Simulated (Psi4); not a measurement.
**Br2 (SMILES BrBr), step by step**

Wanted: a structure relaxation (CAM-B3LYP-D3(BJ)/pcseg-1), then vibrational wavenumbers of Br2. 

The results are computed with Psi4 1.11.

**Experimental background.**

Huber and Herzberg, Constants of Diatomic Molecules quotes, for the gas: bond length 2.28105 Å; harmonic wavenumber 325.321 cm⁻¹.

How close the calculation comes is told below.

## Step 1: Starting point

Br2: 2 atoms, total charge 0, spin state singlet. SMILES: `BrBr`. The coordinates come from a GFN2-xTB relaxation. The run starts from this shape.

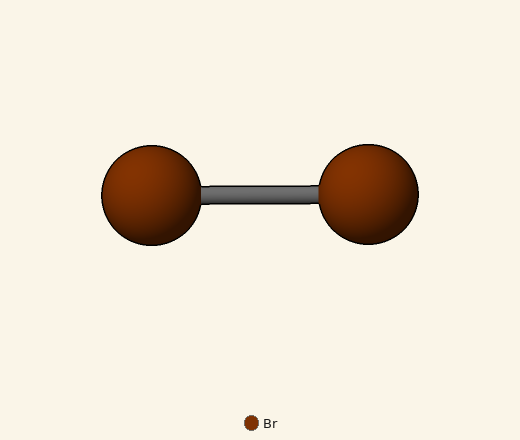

The structure, seen from a chosen angle (bromine brown).

## Step 2: A structure relaxation at CAM-B3LYP-D3(BJ)/pcseg-1 (density fitting) (run 1)

The input, input.dat:

```
memory 1.6 GB

molecule geom {
  Br     0.973120    -0.325440     0.498590
  Br    -0.973120     0.325440    -0.498590
  symmetry c1
}

set {
  basis        pcseg-1
  geom_maxiter 60
}

E, wfn = opt("cam-b3lyp-d3bj2b", return_wfn=True)
print_variables()
```

Run with:

```console
$ psi4 -n 1 input.dat output.dat
```

output.dat:

```text
[...]
  Running in c1 symmetry.
[...]
  Nuclear repulsion =  284.112838916209910
[...]
  Multiplicity = 1
[...]
  Nalpha       = 35
  Nbeta        = 35
[...]
    Number of basis functions: 54
[...]
   @DF-RKS iter   1: -5147.81580501076587   -2.72776e+00   1.24449e-02 DIIS/ADIIS
[...]
   @DF-RKS iter   5: -5147.96485418694192   -4.36557e-11   6.51676e-09 DIIS
[...]
  @DF-RKS Final Energy: -5147.96485418694192
   => Energetics <=
    Nuclear Repulsion Energy =            278.7306551001029788
    One-Electron Energy =               -7718.9654991795305250
    Two-Electron Energy =                2435.3547361776281832
    DFT Exchange-Correlation Energy =    -143.0834134048678266
    Empirical Dispersion Energy =          -0.0013328802741584
    VV10 Nonlocal Energy =                  0.0000000000000000
    Total Energy =                      -5147.9648541869419205
[...]
 Multipole Moments:
 ------------------------------------------------------------------------------------
     Multipole            Electronic (a.u.)      Nuclear  (a.u.)        Total (a.u.)
 ------------------------------------------------------------------------------------
 L = 1.  Multiply by 2.5417464519 to convert [e a0] to [Debye]
 Dipole X            :          0.0000000            0.0000000            0.0000000
 Dipole Y            :         -0.0000000            0.0000000           -0.0000000
 Dipole Z            :          0.0000000            0.0000000            0.0000000
 Magnitude           :                                                    0.0000000
[...]
  -Total Gradient:
     Atom            X                  Y                   Z
    ------   -----------------  -----------------  -----------------
       1        0.000116382345    -0.000000000000    -0.000000000000
       2       -0.000116382345     0.000000000000     0.000000000000
[...]
    Final optimized geometry and variables:
    Molecular point group: c1
    Full point group: D_inf_h
    Geometry (in Angstrom), charge = 0, multiplicity = 1:
    BR           1.162846768394    -0.000000000000    -0.000000000000
    BR          -1.162846768394     0.000000000000     0.000000000000
  Variable Map:
  ----------------------------------------------------------------------------
  "CAM-B3LYP-D3(BJ) DISPERSION CORRECTION ENERGY" =>      -0.001332880274
  "CURRENT ENERGY"                                =>   -5147.964854186942
  "CURRENT REFERENCE ENERGY"                      =>   -5147.964854186942
  "DD SOLVATION ENERGY"                           =>       0.000000000000
  "DFT FUNCTIONAL TOTAL ENERGY"                   =>   -5147.963521306668
  "DFT TOTAL ENERGY"                              =>   -5147.964854186942
[...]
```

Standard output:

```text
Optimizer: Optimization complete!
```

Wall time 9.3 s (1 thread of Intel Xeon 6975P-C (Granite Rapids), shared host); peak memory 0.34 GiB.

Step by step:

```tsv
step	energy from the first frame kept (eV)	largest force (eV/Å)
0	0.0000	0.7222
1	-0.0151	0.0648
2	-0.0152	0.0060
```

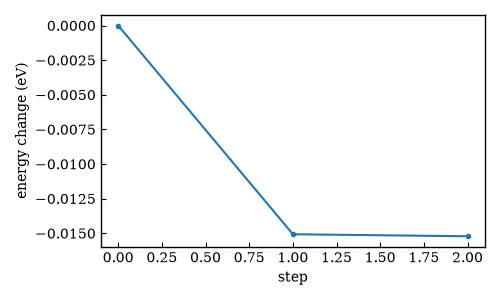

Energy along the run.

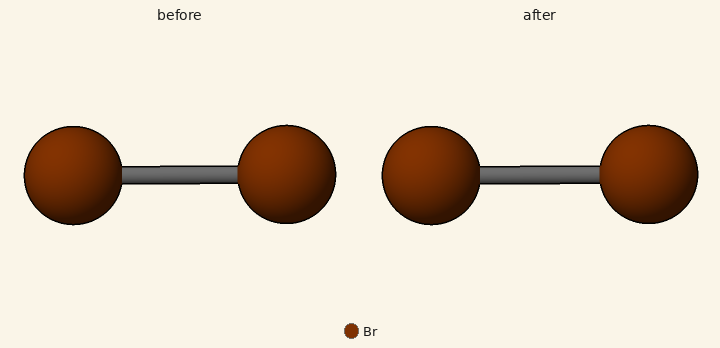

Before and after, at one scale.

After the run. Bond lengths: Br1–Br2 2.326 Å.

## Step 3: Vibrational wavenumbers at CAM-B3LYP-D3(BJ)/pcseg-1 (density fitting) (run 2)

The input, input.inp:

```
memory 1600 mb

molecule {
  0 1
  Br
  Br 1 2.325695
  symmetry c1
}

set globals {
  basis pcseg-1
  t 298.15
  rotational_symmetry_number 2
}

e, wfn = freq("cam-b3lyp-d3bj", return_wfn=True)
```

Run with:

```console
$ psi4 -n 1 input.inp input.out
```

input.out:

```text
[...]
  Running in c1 symmetry.
[...]
  Nuclear repulsion =  278.730479736487382
[...]
  Multiplicity = 1
[...]
  Nalpha       = 35
  Nbeta        = 35
[...]
    Number of basis functions: 54
[...]
   @DF-RKS iter   1: -5147.81642833220394   -2.77545e+00   1.24317e-02 ADIIS/DIIS
[...]
   @DF-RKS iter   8: -5147.96485426554045    3.63798e-12   1.56257e-09 DIIS
[...]
  @DF-RKS Final Energy: -5147.96485426554045
   => Energetics <=
    Nuclear Repulsion Energy =            278.7809699882691916
    One-Electron Energy =               -7719.0663597928851232
    Two-Electron Energy =                2435.4053814255298676
    DFT Exchange-Correlation Energy =    -143.0835129893175690
    Empirical Dispersion Energy =          -0.0013328971364301
    VV10 Nonlocal Energy =                  0.0000000000000000
    Total Energy =                      -5147.9648542655404526
[...]
 Multipole Moments:
 ------------------------------------------------------------------------------------
     Multipole            Electronic (a.u.)      Nuclear  (a.u.)        Total (a.u.)
 ------------------------------------------------------------------------------------
 L = 1.  Multiply by 2.5417464519 to convert [e a0] to [Debye]
 Dipole X            :          0.0000000            0.0000000            0.0000000
 Dipole Y            :          0.0000000            0.0000000            0.0000000
 Dipole Z            :          0.0000000            0.0000000            0.0000000
 Magnitude           :                                                    0.0000000
[...]
  -Total Gradient:
     Atom            X                  Y                   Z
    ------   -----------------  -----------------  -----------------
       1       -0.000000000001     0.000000000001     0.000006229685
       2       -0.000000000000     0.000000000000    -0.000006229687
[...]
  ==> Harmonic Vibrational Analysis <==
[...]
  Freq [cm^-1]                 321.6026
[...]
  IR activ [km/mol]             0.0000
[...]
  Total E_0, Enthalpy at 0 [K]                                                        -5147.96412150 [Eh]
[...]
  Total H, Enthalpy at  298.15 [K]                                                    -5147.96042302 [Eh]
[...]
  Total G, Gibbs energy at  298.15 [K]                                                -5147.98828192 [Eh]
[...]
```

The script printed:

```text
Warning: used thermodynamics relations inappropriate for low-frequency modes: ['321.6026']
```

It took 17 s on 1 thread of Intel Xeon 6975P-C (Granite Rapids), shared host; peak memory 0.36 GiB.

## Step 4: Outcome

```
                                                                                  quantity             value
                                  run 1, CAM-B3LYP-D3(BJ)/pcseg-1: total energy at the end    -5147.96485 Eh
                                            run 1, CAM-B3LYP-D3(BJ)/pcseg-1: dipole moment            0.00 D
                                              run 1, CAM-B3LYP-D3(BJ)/pcseg-1: HOMO energy          -9.47 eV
                                              run 1, CAM-B3LYP-D3(BJ)/pcseg-1: LUMO energy          -2.70 eV
                                            run 1, CAM-B3LYP-D3(BJ)/pcseg-1: HOMO–LUMO gap           6.76 eV
                                              run 1, CAM-B3LYP-D3(BJ)/pcseg-1: bond length           2.326 Å
                                        run 1, CAM-B3LYP-D3(BJ)/pcseg-1: dispersion energy      -3.50 kJ/mol
                                      run 2, CAM-B3LYP-D3(BJ)/pcseg-1: harmonic wavenumber          322 cm⁻¹
                                        run 2, CAM-B3LYP-D3(BJ)/pcseg-1: zero-point energy        1.9 kJ/mol
run 2, CAM-B3LYP-D3(BJ)/pcseg-1: ideal-gas entropy at 298.15 K (symmetry number 2 as used)  58.6 cal/(mol K)
```

What this shows: The optimisation (run 1, CAM-B3LYP-D3(BJ)/pcseg-1) took 3 steps and changed the energy by -0.015 eV. The one mode (run 2, CAM-B3LYP-D3(BJ)/pcseg-1) is real, so the shape is a minimum at this level. Experiment gives 325 cm⁻¹ for the harmonic wavenumber (Huber and Herzberg, Constants of Diatomic Molecules), so the computed value is 4 cm⁻¹ (1.1 %) too low.
